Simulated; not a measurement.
**Single-point calculation of Y$_{4}$As$_{3}$**

- system: Y$_{4}$As$_{3}$ (slab, 7 atoms in the cell)
- method: DFT PBE, scalar-relativistic, plane waves, PAW, no spin polarisation

The structure derives from an entry of the Crystallography Open Database. It belongs to a series of runs on one base structure; here: clean surface. Figures and captions count atoms from 1; the log counts them from 0 in places.

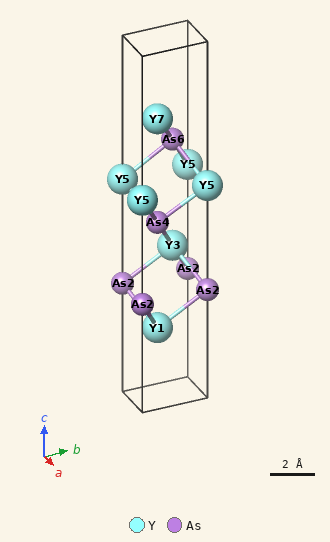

The structure as given in the input (ball-and-stick view of the cell of the calculation, with the vacuum cut short, seen slightly off an axis; atoms are numbered from 1 in the order of the input). An atom can appear more than once, as a periodic image. Near neighbours in the periodic cell (some may lie outside the picture): Y has 3 As at 2.82 to 2.89 Å; As has 6 Y at 2.82 to 2.95 Å; Y has 6 As at 2.86 to 2.95 Å.

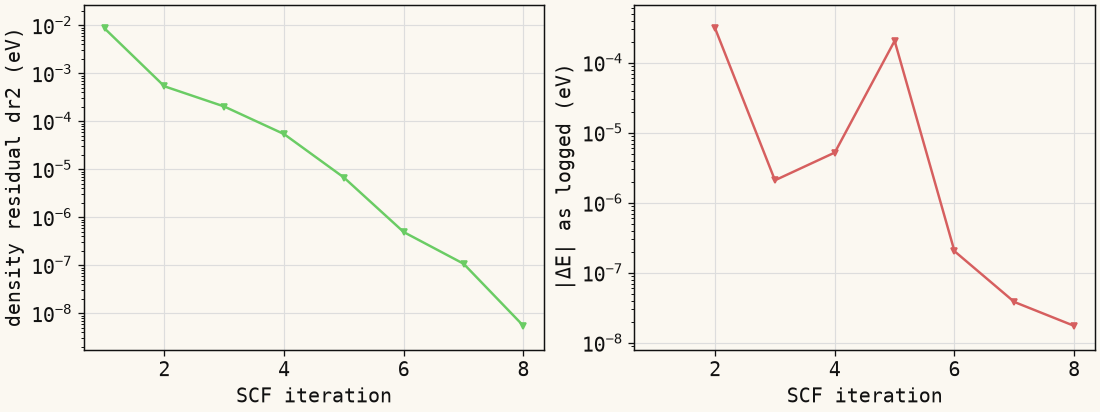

Convergence of the self-consistent field: density residual dr2 and size of the energy change against the SCF iteration. The residual falls at every step.

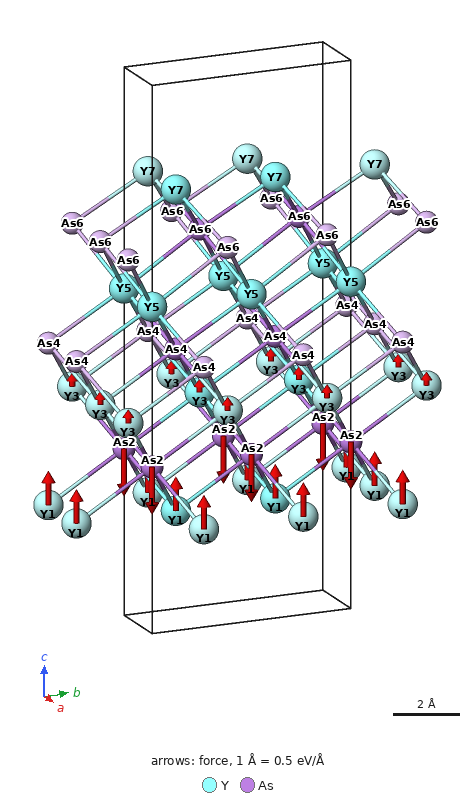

Forces on the atoms as red arrows (ball-and-stick view of the 1 × 2 repeat of the cell, with the vacuum cut short, seen slightly off an axis; neighbours outside the cell are drawn fainter; atoms are numbered from 1 in the order of the input); the smallest are left out. The largest act on As2 (0.74 eV/Å); Y1 (0.53 eV/Å). The geometry is not a stationary point of this energy.

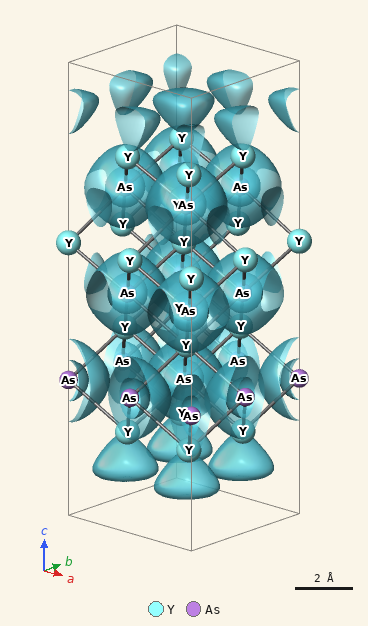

Isosurface of the electron localisation function at 0.6 (cyan), seen slightly off an axis. Only the valence region is drawn (cores and ρ < 0.01 e/Å³ removed). Sticks mark near contacts. Values along the shortest contacts: Y–As (2.82 Å): the ELF is about 0.40 at the midpoint (a polar contact without a shared pair, in a metal). Y–As (2.86 Å): the ELF is about 0.35 at the midpoint (a polar contact without a shared pair, in a metal). Core electrons are frozen (PAW), so the fields are smoothed inside the atomic spheres.

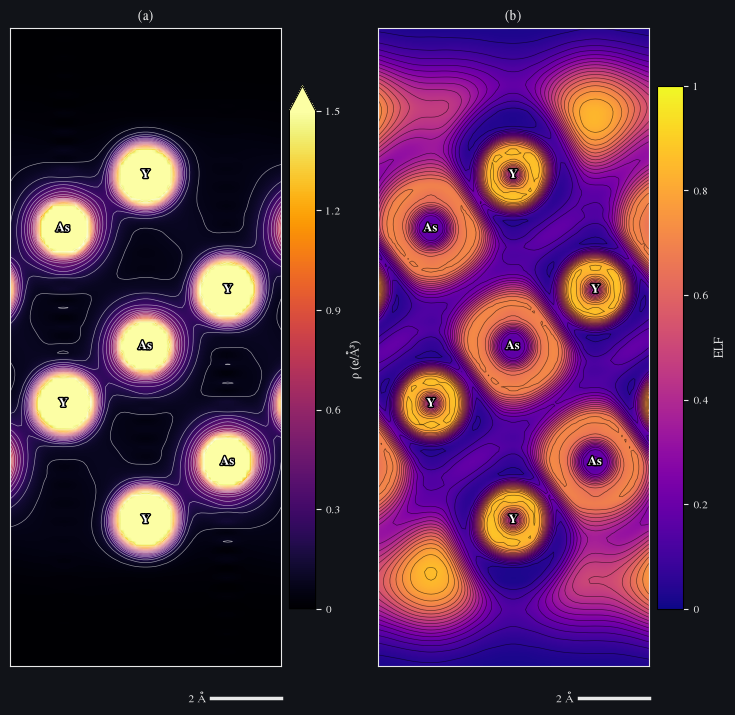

(a) valence charge density (pseudo); (b) ELF on the (110) plane of the calculation cell, a cut from vacuum to vacuum. Y–As (2.82 Å): ρ is about 0.29 e/Å³ halfway; the ELF is about 0.40 at the midpoint (a polar contact without a shared pair, in a metal). Y–As (2.86 Å): ρ is about 0.26 e/Å³ halfway; the ELF is about 0.35 at the midpoint (no shared pair; the contact is polar). The density dies away to nearly zero in the vacuum. The strong features right at Y lie inside the PAW spheres (semicore, d or f shells) and say nothing about bonding.

The input and output of the run follow.

### The input
```yaml
crystal:
  lattice:
    - [4.09131984, 0.0, 0.0]
    - [-2.04565992, 3.54318691, 0.0]
    - [0.0, 0.0, 30.0216457726]
  atoms:
    - { symbol: "Y", position: [0.6666666664, 0.3333333336, 0.3330929982] }
    - { symbol: As, position: [0.0, 0.0, 0.3887286623] }
    - { symbol: "Y", position: [0.3333333336, 0.6666666673, 0.4443643358] }
    - { symbol: As, position: [0.6666666664, 0.3333333336, 0.499442182] }
    - { symbol: "Y", position: [0.0, 0.0, 0.5533252516] }
    - { symbol: As, position: [0.3333333336, 0.6666666673, 0.6120911948] }
    - { symbol: "Y", position: [0.6666666664, 0.3333333336, 0.6631887228] }
basis:
  ecutwfc: 420.0
  fft_grid_basis: typed
kpoints:
  mp_grid: { grid: [18, 18, 1] }
hamiltonian:
  xc: pbe
  pseudopotentials: { kind: paw }
scf:
  occupations: { method: gaussian, width: 0.05 }
output:
  forces: true
  eigenvalues: true
  band_densities:
    - { e_range: [-2.0, -1.0] }
    - { e_range: [-1.0, -0.5] }
    - { e_range: [-0.5, -0.25] }
    - { e_range: [-0.25, 0.0] }
    - { e_range: [0.0, 0.25] }
    - { e_range: [0.25, 0.5] }
    - { e_range: [0.5, 1.0] }
    - { e_range: [1.0, 1.5] }
  band_residual_tolerance: 1.0e-05
  write_potential: true
  elf: true
  write_density: true
  volumetric_format: npy
efield:
  axis: 3
  dipole_correction: true
  ramp_width: 0.04
checkpoint:
  read: start.run
  write: ck
  compress: false
  write_wavefunctions: false
  write_every: 100000
```

Run as:
```bash
dft run input.yaml --threads 1 --pin off --max-ram 2211MiB --backend cpu --events-out ev --progress --plain --runs-dir out
```

### Output
```
Engine: dft, aarch64-unknown-linux-gnu
Pseudopotentials: kind: paw
Pseudopotential: Y, paw, valence charge 11, recommended cutoff 420 eV (normal), Y.paw
Pseudopotential: As, paw, valence charge 15, recommended cutoff 420 eV (normal), As.paw
Functional definition: PBE
  parameter kappa = 0.804
  parameter beta = 0.06672455060314922
  exchange = pbe_x(kappa = kappa, mu = beta*pi^2/3)
  correlation = pbe_c(beta = beta)
Crystal: 7 atoms, lattice volume = 435.203 Å³
Basis set: ecut = 420 eV, 8429 PW (Γ), exchange–correlation on 60×60×432 points (8 copies of the dense FFT grid, shifted against one another)
Bands: 54, of which v1, the nominal top of the filled ones, is band 45 counted from 1 (44 counted from 0)
Symmetry: 6 space group operations
Space group: P3m1 (ITA 156), of the structure as read, at distance tolerance 7.6e-5 Å
k-points: 37 of 324 (time reversal used)
Non-local potential: Y, projectors of the file, l = 0: 3, l = 1: 2, l = 2: 2, l = 3: 1
Non-local potential: As, projectors of the file, l = 0: 2, l = 1: 2, l = 2: 3, l = 3: 1
PAW form: soft (Blöchl's): semilocal exchange-correlation on the pseudo side does not see the compensation charge
PAW one-centre angular grid: Y, 590 points (default); XC on 64 Gauss nodes
PAW one-centre angular grid: As, 590 points (default); XC on 64 Gauss nodes
Initial density: read from a saved state, or passed on in memory by an earlier SCF of this step, an earlier step, the calling program or the single point that the run made first
Initial wavefunctions: pseudopotential atomic-orbital guess
Functional: x = pbe(κ = 0.804, μ = 0.2195149727645171), c = pbe(β = 0.06672455060314922)
iter 1 solved again at ethr=1.39e-5 eV; its pass at ethr=3.10e-3 eV (dr2=1.23e-2 eV) is discarded
SCF iter   1: F=—  HF=-29970.576711 eV  |F-HF|=—  |Δ(HF+E_count)|=         —  Δρ=2.38e-4  dr2=8.65e-3  ethr=1.39e-5  p=-0.007 e·Å  D=-3.11e-3 V/Å  ΔV_dip=0.09 eV  dr2_dipole=2.71e-3  V_vac-E_F(+/−)=3.87/3.77 eV  ⟨swp⟩=2.9  Hψ=11368  notcnv=0
efield: sawtooth ramp at fractional position 0.9800 (handed on by an earlier solve), width 0.0400; the density the first Hamiltonian is built on has a dipole p = -0.007 e·Å; the dipole correction subtracts the counter field D = -3.11e-3 V/Å, which shifts the + side's vacuum level by +0.09 eV against the − side's; the planar-averaged density in the ramp window peaks in size at 3.3e-7 e/Å³
preconditioner: auto → LDOS  [metal: Δε(μ)=0.015 eV  Ē_g=5.806 eV  σ=0.050 eV  W_gap=0.17  n_scr=86 (ndim 8)  ℏωp=9.2 eV  f_vac=0.519  D(μ)=5.12/eV (n_scr^D=12)  β→1.0]
SCF iter   2: F=—  HF=-29970.576401 eV  |F-HF|=—  |Δ(HF+E_count)|=   3.10e-4  Δρ=9.71e-5  dr2=5.38e-4  ethr=9.71e-6  p=-0.007 e·Å  D=-2.84e-3 V/Å  ΔV_dip=0.09 eV  dr2_dipole=1.85e-4  V_vac-E_F(+/−)=3.85/3.77 eV  ⟨swp⟩=1.5  Hψ=2035  notcnv=0
SCF iter   3: F=—  HF=-29970.576403 eV  |F-HF|=—  |Δ(HF+E_count)|=   2.10e-6  Δρ=5.91e-5  dr2=2.04e-4  ethr=6.04e-7  p=-0.007 e·Å  D=-2.92e-3 V/Å  ΔV_dip=0.09 eV  dr2_dipole=5.28e-5  V_vac-E_F(+/−)=3.86/3.77 eV  ⟨swp⟩=2.0  Hψ=2306  notcnv=0
SCF iter   4: F=—  HF=-29970.576408 eV  |F-HF|=—  |Δ(HF+E_count)|=   5.23e-6  Δρ=3.19e-5  dr2=5.43e-5  ethr=2.29e-7  p=-0.007 e·Å  D=-2.95e-3 V/Å  ΔV_dip=0.09 eV  dr2_dipole=2.07e-5  V_vac-E_F(+/−)=3.86/3.77 eV  ⟨swp⟩=2.0  Hψ=2224  notcnv=0
SCF iter   5: F=—  HF=-29970.576614 eV  |F-HF|=—  |Δ(HF+E_count)|=   2.06e-4  Δρ=1.20e-5  dr2=6.76e-6  ethr=6.10e-8  p=-0.007 e·Å  D=-2.95e-3 V/Å  ΔV_dip=0.09 eV  dr2_dipole=2.53e-6  V_vac-E_F(+/−)=3.86/3.77 eV  ⟨swp⟩=2.0  Hψ=2238  notcnv=0
SCF iter   6: F=—  HF=-29970.576615 eV  |F-HF|=—  |Δ(HF+E_count)|=   2.04e-7  Δρ=4.27e-6  dr2=4.93e-7  ethr=7.60e-9  p=-0.007 e·Å  D=-2.96e-3 V/Å  ΔV_dip=0.09 eV  dr2_dipole=4.13e-8  V_vac-E_F(+/−)=3.86/3.77 eV  ⟨swp⟩=2.0  Hψ=2133  notcnv=0
SCF iter   7: F=—  HF=-29970.576615 eV  |F-HF|=—  |Δ(HF+E_count)|=   3.84e-8  Δρ=1.61e-6  dr2=1.08e-7  ethr=1.12e-10  p=-0.007 e·Å  D=-2.96e-3 V/Å  ΔV_dip=0.09 eV  dr2_dipole=3.67e-8  V_vac-E_F(+/−)=3.86/3.77 eV  ⟨swp⟩=20.8  Hψ=15683  notcnv=0
SCF iter   8: F=-29970.576615 eV  HF=-29970.576615 eV  |F-HF|=2.22e-10  |Δ(HF+E_count)|=   1.75e-8  Δρ=6.31e-7  dr2=5.48e-9  ethr=1.12e-10  p=-0.007 e·Å  D=-2.97e-3 V/Å  ΔV_dip=0.09 eV  dr2_dipole=7.53e-10  V_vac-E_F(+/−)=3.86/3.77 eV  ⟨swp⟩=13.4  Hψ=13104  notcnv=0
SCF 1 converged in 8 iterations: F = -29970.576615 eV  dr2 = 5.48e-9
  greatest PAW one-centre occupation: 0.999 electrons in one spin orbital (limit 2), on the As atom at site 1 (counted from 0), in its partial waves of l = 2
NSCF: frozen V_eff on 16 k-points
efield: sawtooth ramp at fractional position 0.9800 (kept from the solve that this one continues, or follows in the run), width 0.0400; the density the first Hamiltonian is built on has a dipole p = -0.007 e·Å; the dipole correction subtracts the counter field D = -2.97e-3 V/Å, which shifts the + side's vacuum level by +0.09 eV against the − side's; the planar-averaged density in the ramp window peaks in size at 3.3e-7 e/Å³
WARN: The output density's exchange-correlation potential varies sharply where the density is thin. Do not read a vacuum level from v_tot or v_xc, or from such a field of the output density. On a cell that repeats whose density bears no net charge and no dipole along the vacuum's axis use v_es (v_loc + v_h of the components); under efield.dipole_correction with no amplitude use v_es + v_field, which holds any external_charges[].barrier, or the levels of the report's work_function block, which leave it out; under a non-zero efield.amplitude the vacuum is tilted and has no level; on a cell that repeats and bears such a dipole with no correction it is tilted too, and efield.dipole_correction with no amplitude gives each side of its ramp a level where efield: is served; in a cell that repeats whose density bears a net charge (total_charge, or a fill off its count) it is curved and has none; of a slab under crystal.periodic whose density bears no net charge use v_es, which has a level on each side, short of where the two are joined; of another it falls or rises all the way out and has none; of a slab beside external_charges read slab_vacuum_level instead, which it has where they leave it neutral. The grid or the basis barely resolves most such structure, and the values can differ between equally converged runs; as a rule a tighter scf.convergence.dr2_threshold does not remove it. Where the density itself ripples (under the LDA too) a higher basis.ecutwfc lessens it. The files hold the spikes' plane waves up to the density's cutoff. Files: v_tot_of_output_density and the like, and their columns of v_z.tsv (output.write_potential); v_xc_of_output_density and the like, and their columns of v_comp_z.tsv (output.write_potential_components). Measured: with its Gaussian average of σ = 0.25 Å subtracted twice, the exchange-correlation potential is over 0.1 eV at 62 of the grid points where the equally averaged density (valence and model cores) is under 1e-3 e/Å³, and 0.188 eV at the most among them, at an averaged density of 3.9e-9 e/Å³. See output.write_potential in the manual, Limitations
SCF converged after 8 iterations
Free energy (F): -29970.576615 eV
Harris-Foulkes:  -29970.576615 eV  (|F-HF|=2.22e-10)
Internal energy: -29970.570289 eV  (E = F + TS)
E sigma→0 (E₀):  -29970.573452 eV
Entropy (-TS):   -0.006325 eV (-0.904 meV/atom)
Fermi energy:    2.368088 eV
Dipole field:    D = -0.002940 V/Å  (p = -0.007071 e·Å, saw-weighted, corrected)
Work function:   Φ+ = 3.8608 eV   Φ− = 3.7725 eV
Levels:          The Fermi level and band energies are counted from a zero that moves with the ramp; work functions are not
--- Per-component energies (eV) ---
  E_band       = -1850.993236
  E_kinetic    = 1529.930737
  E_local      = -103552.559386  (includes V_loc(G=0)·N_el)
  E_nonlocal   = -1813.526465
  E_hartree    = 51269.314316
  E_xc         = -932.663226
  E_vxc        = -1036.445212  (∫ρ·V_xc dr)
  E_paw        = -16807.107218  (= ΣΔE_a)
  E_vpaw       = 482.981441  (= ΣTr[D̂ρ^β])
  E_aug_tail   = 0.000038  (compensation charges beyond the density's cutoff)
  E_efield     = 0.000010  (sawtooth field / dipole correction)
  E_vefield    = -0.005486  (∫n·V_field dr)
  E_ewald      = 40336.040904
  E_smearing   = -0.006325  (= −TS)
  E_closure    = 0.000000  (closes the sum)
  Σ components = -29970.576615   (vs F -29970.576615, Δ=0.00e0)
--- Forces (eV/Å), atoms counted from 1 ---
  atom   1  Y      0.00000000    -0.00000000     0.53223489
  atom   2  As     0.00000000     0.00000000    -0.74102930
  atom   3  Y      0.00000000    -0.00000000     0.21488897
  atom   4  As     0.00000000    -0.00000000    -0.00757044
  atom   5  Y      0.00000000     0.00000000    -0.01764362
  atom   6  As    -0.00000000    -0.00000000     0.02323931
  atom   7  Y     -0.00000000     0.00000000    -0.00414589
  max |Σ_I F_I| component: 2.61e-5 eV/Å
--- Band table (eV; the first three rows and the last of 37) ---
  k-point 0: bands = ["-41.3611", "-41.2485", "-40.2774", "-40.2073", "-32.7229", "-32.7229", "-32.7094", "-32.7045", "-32.7045", "-32.6457", "-32.6457", "-32.6324", "-32.6281", "-32.6281", "-32.3611", "-32.3611", "-32.3497", "-32.3397", "-32.3397", "-21.4060", "-21.3204", "-21.2321", "-21.2321", "-21.1421", "-21.1421", "-20.3900", "-20.2524", "-20.2374", "-20.2374", "-20.1733", "-20.1733", "-8.9193", "-8.5925", "-7.8944", "-2.1896", "-1.3710", "0.0644", "0.0644", "0.2056", "0.5043", "0.5043", "1.4526", "1.4526", "1.8852", "2.2977", "3.1557", "3.3721", "3.3721", "3.7673", "3.7673", "3.8393", "4.0927", "4.0927", "4.3699"]
  k-point 1: bands = ["-41.3609", "-41.2483", "-40.2772", "-40.2071", "-32.7229", "-32.7229", "-32.7094", "-32.7045", "-32.7044", "-32.6457", "-32.6456", "-32.6323", "-32.6281", "-32.6281", "-32.3611", "-32.3610", "-32.3496", "-32.3397", "-32.3397", "-21.4053", "-21.3196", "-21.2360", "-21.2330", "-21.1463", "-21.1430", "-20.3883", "-20.2542", "-20.2401", "-20.2386", "-20.1780", "-20.1742", "-8.8931", "-8.5763", "-7.8933", "-2.1470", "-1.3584", "0.0197", "0.0728", "0.0849", "0.4999", "0.5700", "1.2265", "1.4159", "1.9664", "2.2847", "3.1686", "3.2521", "3.4081", "3.6348", "3.7408", "3.7896", "4.1504", "4.2894", "4.4726"]
  k-point 2: bands = ["-41.3602", "-41.2476", "-40.2764", "-40.2064", "-32.7229", "-32.7228", "-32.7093", "-32.7045", "-32.7044", "-32.6456", "-32.6456", "-32.6323", "-32.6281", "-32.6280", "-32.3611", "-32.3609", "-32.3496", "-32.3397", "-32.3396", "-21.4032", "-21.3173", "-21.2470", "-21.2355", "-21.1583", "-21.1457", "-20.3836", "-20.2642", "-20.2433", "-20.2419", "-20.1914", "-20.1769", "-8.8169", "-8.5295", "-7.8900", "-2.0226", "-1.3228", "-0.2269", "-0.0197", "0.0947", "0.4852", "0.6219", "0.8134", "1.3167", "2.0332", "2.2401", "2.9593", "3.2713", "3.4316", "3.5137", "3.7348", "3.7505", "4.2174", "4.3942", "4.6450"]
  k-point 36: bands = ["-41.3528", "-41.2399", "-40.2678", "-40.1980", "-32.7225", "-32.7218", "-32.7087", "-32.7040", "-32.7040", "-32.6451", "-32.6450", "-32.6317", "-32.6277", "-32.6277", "-32.3605", "-32.3604", "-32.3489", "-32.3391", "-32.3391", "-21.3769", "-21.3285", "-21.3120", "-21.2872", "-21.2504", "-21.2262", "-20.3588", "-20.3535", "-20.3330", "-20.2758", "-20.2625", "-20.2343", "-8.0267", "-7.9182", "-7.6734", "-1.3973", "-1.3141", "-1.0649", "-1.0055", "-0.5059", "-0.4506", "-0.1277", "-0.0468", "0.2366", "2.5420", "2.5666", "2.9503", "3.0040", "4.1296", "4.3937", "4.5262", "4.5881", "4.5942", "5.0530", "5.2279"]
--- Band densities, each state counted as filled ---
  window                                       electrons  max residual (eV)  cut levels
  e_range: [-2, -1]                             2.808642             3.1e-9           0
  e_range: [-1, -0.5]                           0.401235             2.9e-9           0
  e_range: [-0.5, -0.25]                        1.080247             3.1e-9           0
  e_range: [-0.25, 0]                           1.524691             3.7e-9           0
  e_range: [0, 0.25]                            1.709877             2.3e-6           0
  e_range: [0.25, 0.5]                          1.703704             2.4e-6           0
  e_range: [0.5, 1]                             1.734568             3.5e-6           0
  e_range: [1, 1.5]                             2.493827             3.3e-6           0
```

### File band_densities.tsv
```
# window	n_electrons	max_residual_ev	n_cut_levels
# fermi_ev = 2.368088
# range_zeros_ev = 2.368088
# range_zeros_ev: from where a range's energies are measured, in spin up and in spin down where the run solves two channels
e_range_-2_-1	2.808642	3.145e-9	0
e_range_-1_-0.5	0.401235	2.922e-9	0
e_range_-0.5_-0.25	1.080247	3.097e-9	0
e_range_-0.25_0	1.524691	3.742e-9	0
e_range_0_0.25	1.709877	2.312e-6	0
e_range_0.25_0.5	1.703704	2.428e-6	0
e_range_0.5_1	1.734568	3.490e-6	0
e_range_1_1.5	2.493827	3.336e-6	0
```

### Summary

- outcome: converged
- electrons treated: 89
- free energy: −29970.5766 eV
- work function, top face: 3.86 eV
- work function, bottom face: 3.77 eV
- Fermi energy: 2.368 eV
- gap on the k-point mesh: none (metallic)
- work function (upper face): 3.86 eV
- largest force (length of the vector): 0.741 eV/Å
- hardware: 1 thread of Arm Neoverse N1, 98 GiB of memory available, shared host
- wall time: 5.1 min
- peak memory: 0.91 GiB

### Remarks

The program warns: the exchange-correlation potential is rough where the density is thin.
